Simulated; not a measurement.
## Run report: C₂H₅OSi (charge +1), geometry relaxation

C₂H₅OSi, charge +1, computed with RKS PBE0-D4/def2-TZVP.

Figures and captions count atoms from 1; the log counts them from 0 in places.

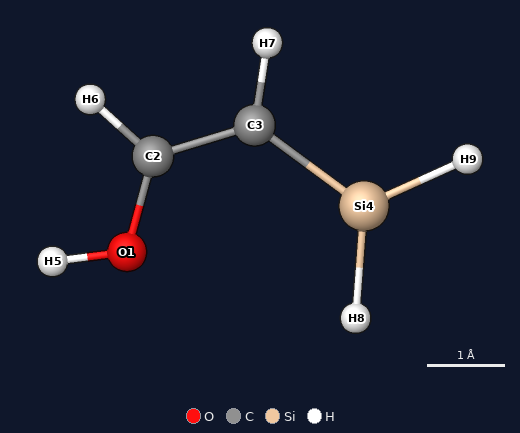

**Figure 1.** The structure as given in the input (ball-and-stick view, seen at a tilt; atoms are numbered from 1 in the order of the input). Bond lengths as drawn: C–C 1.39 Å, C–H 1.10 to 1.11 Å, C–O 1.31 Å, C–Si 1.78 Å, H–O 0.98 Å and H–Si 1.49 Å.

**Input**
```yaml
crystal:
  periodic: [false, false, false]
  atoms:
    - {symbol: O, position_ang: [-0.647145, 0.975074, -1.264829]}
    - {symbol: C, position_ang: [0.435250, 0.911729, -0.525598]}
    - {symbol: C, position_ang: [0.613879, -0.066731, 0.446360]}
    - {symbol: Si, position_ang: [-0.538385, -1.359332, 0.853201]}
    - {symbol: H, position_ang: [-0.622809, 1.720015, -1.903621]}
    - {symbol: H, position_ang: [1.220066, 1.674553, -0.699629]}
    - {symbol: H, position_ang: [1.562592, -0.022813, 1.007098]}
    - {symbol: H, position_ang: [-1.847166, -1.510194, 0.158647]}
    - {symbol: H, position_ang: [-0.176284, -2.322303, 1.928371]}
basis:
  gaussian: {orbitals: def2-TZVP}
total_charge: 1
hamiltonian: {xc: pbe0, dispersion: d4}
relax: {f_tol: 0.005, max_steps: 200}
```

Run as:
```bash
dft run in.yaml --threads 2 --pin off --events-out ev --progress --plain --max-ram 4352MiB
```

**Log**
```
Functional definition: PBE0
  name "PBE0"
  cite "Adamo & Barone, J. Chem. Phys. 110, 6158 (1999) doi:10.1063/1.478522"
  cite "Perdew, Burke & Ernzerhof, Phys. Rev. Lett. 77, 3865 (1996) doi:10.1103/PhysRevLett.77.3865"
  parent pbe
  parameter a = 0.25
  parameter kappa = 0.804
  parameter beta = 0.06672455060314922
  exchange = (1 - a)*pbe_x(kappa = kappa, mu = beta*pi^2/3) + a*exact_x
  correlation = pbe_c(beta = beta)
999 factors; their error is unknown
mean field evaluation 1: about -12051.6436 eV, gradient 8.1e1 eV
mean field evaluation 2: about -12017.2060 eV, gradient 1.3e2 eV
mean field evaluation 4: about -12064.6737 eV, gradient 1.5e1 eV
mean field evaluation 8: about -12065.1632 eV, gradient 1.1e-1 eV
mean field evaluation 16: about -12065.1962 eV, gradient 4.6e-4 eV
mean field -12065.19618723 eV, -443.3877817970 hartree, gradient 3.1e-5 eV, S^2 0.000000; 0 other end points of the search recorded, 0 dependent functions left out
the calculation of the forces begins
reference -12065.19621723 eV, -443.3877828993 hartree; 19, 19 occupied and 141, 141 virtual orbitals, 999 factors
relax step   1: F+E_penalty+E_count = -12065.31885050 eV  Δ(F+E_penalty+E_count) = +0.000e0 eV  max|allowed force component| = 5.186e-1 eV/Å  Δτ_max = 0.0000 Å  (29 SCF iters, accepted)
these checks for a lower state are left out or cut short: starts, cluster_reference, orbital_swaps, neighbouring_geometries, increment
999 factors; their error is unknown
mean field -12065.23698750 eV, -443.3892811793 hartree, gradient 8.2e-6 eV, S^2 0.000000; 0 other end points of the search recorded, 0 dependent functions left out
the calculation of the forces begins
reference -12065.23701736 eV, -443.3892822767 hartree; 19, 19 occupied and 141, 141 virtual orbitals, 999 factors
relax step   2: F+E_penalty+E_count = -12065.36044347 eV  Δ(F+E_penalty+E_count) = -4.159e-2 eV  max|allowed force component| = 1.699e-1 eV/Å  Δτ_max = 0.0335 Å  (33 SCF iters, accepted)
these checks for a lower state are left out or cut short: starts, cluster_reference, orbital_swaps, neighbouring_geometries, increment
999 factors; their error is unknown
mean field evaluation 32: about -12065.2406 eV, gradient 7.9e-6 eV
mean field -12065.24060992 eV, -443.3894143009 hartree, gradient 8.0e-6 eV, S^2 0.000000; 0 other end points of the search recorded, 0 dependent functions left out
the calculation of the forces begins
reference -12065.24063973 eV, -443.3894153963 hartree; 19, 19 occupied and 141, 141 virtual orbitals, 999 factors
relax step   3: F+E_penalty+E_count = -12065.36440189 eV  Δ(F+E_penalty+E_count) = -3.958e-3 eV  max|allowed force component| = 2.429e-2 eV/Å  Δτ_max = 0.0188 Å  (33 SCF iters, accepted)
these checks for a lower state are left out or cut short: starts, cluster_reference, orbital_swaps, neighbouring_geometries, increment
999 factors; their error is unknown
mean field -12065.24069425 eV, -443.3894174000 hartree, gradient 8.0e-6 eV, S^2 0.000000; 0 other end points of the search recorded, 0 dependent functions left out
the calculation of the forces begins
reference -12065.24072406 eV, -443.3894184954 hartree; 19, 19 occupied and 141, 141 virtual orbitals, 999 factors
relax step   4: F+E_penalty+E_count = -12065.36451660 eV  Δ(F+E_penalty+E_count) = -1.147e-4 eV  max|allowed force component| = 1.237e-2 eV/Å  Δτ_max = 0.0047 Å  (34 SCF iters, accepted)
these checks for a lower state are left out or cut short: starts, cluster_reference, orbital_swaps, neighbouring_geometries, increment
999 factors; their error is unknown
mean field -12065.24060477 eV, -443.3894141116 hartree, gradient 7.9e-6 eV, S^2 0.000000; 0 other end points of the search recorded, 0 dependent functions left out
the calculation of the forces begins
reference -12065.24063458 eV, -443.3894152070 hartree; 19, 19 occupied and 141, 141 virtual orbitals, 999 factors
relax step   5: F+E_penalty+E_count = -12065.36449912 eV  Δ(F+E_penalty+E_count) = +1.749e-5 eV  max|allowed force component| = 2.831e-2 eV/Å  Δτ_max = 0.0112 Å  (33 SCF iters, rejected (line search))
these checks for a lower state are left out or cut short: starts, cluster_reference, orbital_swaps, neighbouring_geometries, increment
999 factors; their error is unknown
mean field -12065.24072573 eV, -443.3894185565 hartree, gradient 7.9e-6 eV, S^2 0.000000; 0 other end points of the search recorded, 0 dependent functions left out
the calculation of the forces begins
reference -12065.24075553 eV, -443.3894196519 hartree; 19, 19 occupied and 141, 141 virtual orbitals, 999 factors
relax step   6: F+E_penalty+E_count = -12065.36458985 eV  Δ(F+E_penalty+E_count) = -7.325e-5 eV  max|allowed force component| = 4.618e-3 eV/Å  Δτ_max = 0.0056 Å  (33 SCF iters, accepted)
999 factors; their error is unknown
mean field evaluation 64: about -12063.8705 eV, gradient 2.1e1 eV
```

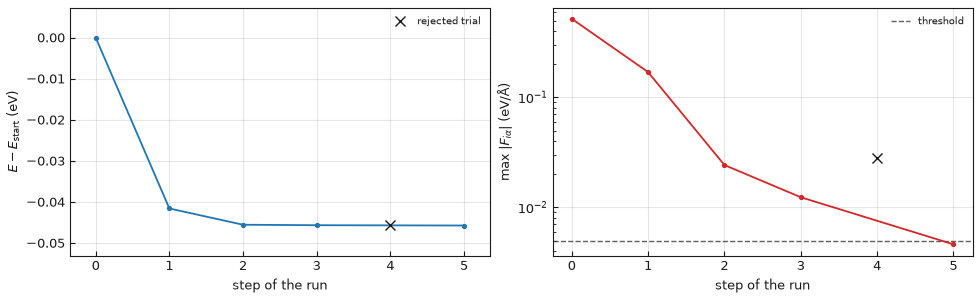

**Figure 2.** Progress of the relaxation, step by step (the first geometry is step 0 here and step 1 in the log).

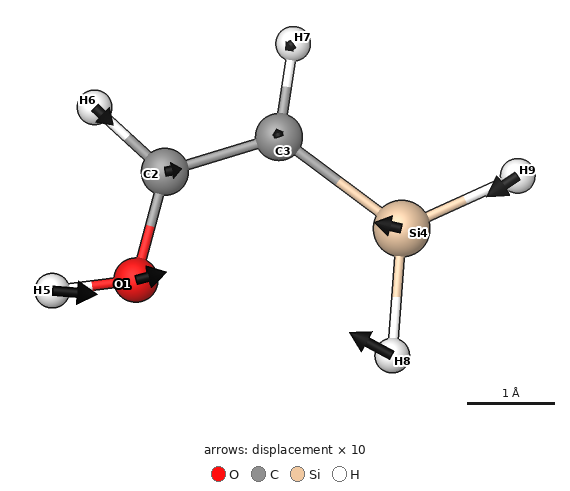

**Figure 3.** The starting structure with the displacements as black arrows, magnified 10 times (ball-and-stick view, seen on its broad side). The two geometries are laid on each other by the best rigid fit. The largest move after the best rigid fit is that of H8, 0.058 Å. By element the largest moves are H 0.058 Å, O 0.038 Å, Si 0.033 Å, C 0.021 Å. Among the contacts that change: C3–Si4 1.779 → 1.757 Å, C2–C3 1.391 → 1.370 Å, Si4–H8 1.489 → 1.471 Å, C2–H6 1.108 → 1.090 Å. Over 5 geometry steps the energy falls by 0.046 eV. Largest force component: 0.52 eV/Å at the start, 0.0046 eV/Å at the end. The line search rejected the trial step at point 4 (counted from 0) and went back. (Atoms are counted from 1 in the order of the input.)

```
mean field -12065.24072573 eV, -443.3894185565 hartree, gradient 8.0e-6 eV, S^2 0.000000; 1 other end points of the search recorded, 0 dependent functions left out
the calculation of the forces begins
reference -12065.24075553 eV, -443.3894196519 hartree; 19, 19 occupied and 141, 141 virtual orbitals, 999 factors
Total energy: -12065.36461966 eV, -443.3939715745 hartree
Atom 0 at    -0.643551     0.947506    -1.238848 Å, force     0.004618     0.002905     0.000343 eV/Å
Atom 1 at     0.435833     0.896221    -0.511835 Å, force    -0.003703    -0.003813     0.003264 eV/Å
Atom 2 at     0.623249    -0.062833     0.448541 Å, force     0.002340    -0.001089     0.002886 eV/Å
Atom 3 at    -0.527265    -1.332306     0.836963 Å, force     0.000376    -0.002039    -0.000339 eV/Å
Atom 4 at    -0.634313     1.677369    -1.873149 Å, force    -0.003515    -0.000098    -0.002695 eV/Å
Atom 5 at     1.197682     1.653638    -0.694988 Å, force    -0.000071     0.001750    -0.002692 eV/Å
Atom 6 at     1.557314    -0.016527     0.998123 Å, force     0.001686     0.001603    -0.000310 eV/Å
Atom 7 at    -1.815505    -1.465964     0.139783 Å, force    -0.000245     0.001989    -0.001068 eV/Å
Atom 8 at    -0.193446    -2.297105     1.895410 Å, force    -0.001486    -0.001207     0.000611 eV/Å
Dipole moment:     0.048077     0.067689    -0.028455 e Å
```

**Trajectory as extended XYZ (Å, eV, eV/Å), 6 frames, from step=1 to step=6**
```
9
Properties=species:S:1:pos:R:3:forces:R:3 step=1 energy=-12065.31885
O    -0.6471    0.9751   -1.2648    0.5105   0.4421  -0.0661
C     0.4353    0.9117   -0.5256    0.0573  -0.2706   0.2740
C     0.6139   -0.0667    0.4464    0.0195   0.2763  -0.2311
Si   -0.5384   -1.3593    0.8532    0.1624   0.2527  -0.1172
H    -0.6228    1.7200   -1.9036   -0.0031  -0.5186   0.4535
H     1.2201    1.6746   -0.6996   -0.4475  -0.4188   0.0850
H     1.5626   -0.0228    1.0071   -0.5118  -0.0057  -0.3181
H    -1.8472   -1.5102    0.1586    0.2977   0.0341   0.1578
H    -0.1763   -2.3223    1.9284   -0.0851   0.2085  -0.2378
9
Properties=species:S:1:pos:R:3:forces:R:3 step=2 energy=-12065.36044
O    -0.6437    0.9587   -1.2484    0.1575   0.1699  -0.0499
C     0.4354    0.9019   -0.5170    0.0100  -0.1024   0.0967
C     0.6166   -0.0634    0.4450   -0.0249   0.0127  -0.0258
Si   -0.5341   -1.3423    0.8414    0.1180   0.1345  -0.0452
H    -0.6245    1.6944   -1.8822   -0.0248  -0.1580   0.1230
H     1.2068    1.6582   -0.6936   -0.1331  -0.1053   0.0080
H     1.5543   -0.0188    0.9984   -0.1445  -0.0087  -0.0839
H    -1.8295   -1.4885    0.1508    0.0739   0.0137   0.0352
H    -0.1814   -2.3003    1.9056   -0.0321   0.0436  -0.0582
9
Properties=species:S:1:pos:R:3:forces:R:3 step=3 energy=-12065.36440
O    -0.6431    0.9517   -1.2419    0.0243   0.0125   0.0053
C     0.4350    0.8974   -0.5130   -0.0145  -0.0188   0.0039
C     0.6190   -0.0627    0.4464   -0.0014  -0.0217   0.0167
Si   -0.5287   -1.3343    0.8372    0.0079   0.0104  -0.0003
H    -0.6284    1.6827   -1.8746   -0.0173   0.0024  -0.0129
H     1.1997    1.6523   -0.6931   -0.0022   0.0128  -0.0110
H     1.5524   -0.0184    0.9969    0.0096   0.0049   0.0026
H    -1.8189   -1.4741    0.1450   -0.0010   0.0035  -0.0046
H    -0.1870   -2.2947    1.8970   -0.0055  -0.0059   0.0004
9
Properties=species:S:1:pos:R:3:forces:R:3 step=4 energy=-12065.36452
O    -0.6432    0.9501   -1.2406    0.0117   0.0055  -0.0002
C     0.4355    0.8966   -0.5128   -0.0099  -0.0034   0.0066
C     0.6208   -0.0630    0.4472    0.0083  -0.0074   0.0124
Si   -0.5280   -1.3331    0.8376   -0.0018  -0.0035  -0.0040
H    -0.6310    1.6806   -1.8741   -0.0099  -0.0004  -0.0063
H     1.1985    1.6531   -0.6940    0.0010   0.0040  -0.0068
H     1.5544   -0.0177    0.9977    0.0050   0.0041  -0.0016
H    -1.8171   -1.4704    0.1428   -0.0014   0.0033  -0.0022
H    -0.1899   -2.2962    1.8962   -0.0031  -0.0023   0.0021
9
Properties=species:S:1:pos:R:3:forces:R:3 step=5 energy=-12065.36450 accepted=F
O    -0.6436    0.9458   -1.2375   -0.0167  -0.0004  -0.0018
C     0.4354    0.8966   -0.5101    0.0188  -0.0059  -0.0212
C     0.6250   -0.0630    0.4497    0.0175   0.0127  -0.0014
Si   -0.5244   -1.3338    0.8346   -0.0283   0.0060   0.0189
H    -0.6370    1.6747   -1.8732    0.0055  -0.0038   0.0079
H     1.1964    1.6543   -0.6964   -0.0033  -0.0006   0.0147
H     1.5595   -0.0159    0.9989   -0.0053   0.0018  -0.0051
H    -1.8139   -1.4607    0.1382    0.0052  -0.0061  -0.0045
H    -0.1974   -2.2980    1.8959    0.0065  -0.0038  -0.0074
9
Properties=species:S:1:pos:R:3:forces:R:3 step=6 energy=-12065.36459
O    -0.6436    0.9475   -1.2388    0.0046   0.0029   0.0003
C     0.4358    0.8962   -0.5118   -0.0037  -0.0038   0.0033
C     0.6232   -0.0628    0.4485    0.0023  -0.0011   0.0029
Si   -0.5273   -1.3323    0.8370    0.0004  -0.0020  -0.0003
H    -0.6343    1.6774   -1.8731   -0.0035  -0.0001  -0.0027
H     1.1977    1.6536   -0.6950   -0.0001   0.0018  -0.0027
H     1.5573   -0.0165    0.9981    0.0017   0.0016  -0.0003
H    -1.8155   -1.4660    0.1398   -0.0002   0.0020  -0.0011
H    -0.1934   -2.2971    1.8954   -0.0015  -0.0012   0.0006
```

**Summary**

- outcome: converged
- total energy: −12065.3646 eV
- mean-field energy: −12065.2408 eV
- dispersion energy: −0.1239 eV
- SCF solution under orbital rotations: stable
- largest force (length of the vector) at the end: 0.006 eV/Å
- hardware: 2 threads of Arm Neoverse V1, 95 GiB of memory available, shared host
- wall time: 26 s (CPU time 49 s)
- peak memory: 0.32 GiB
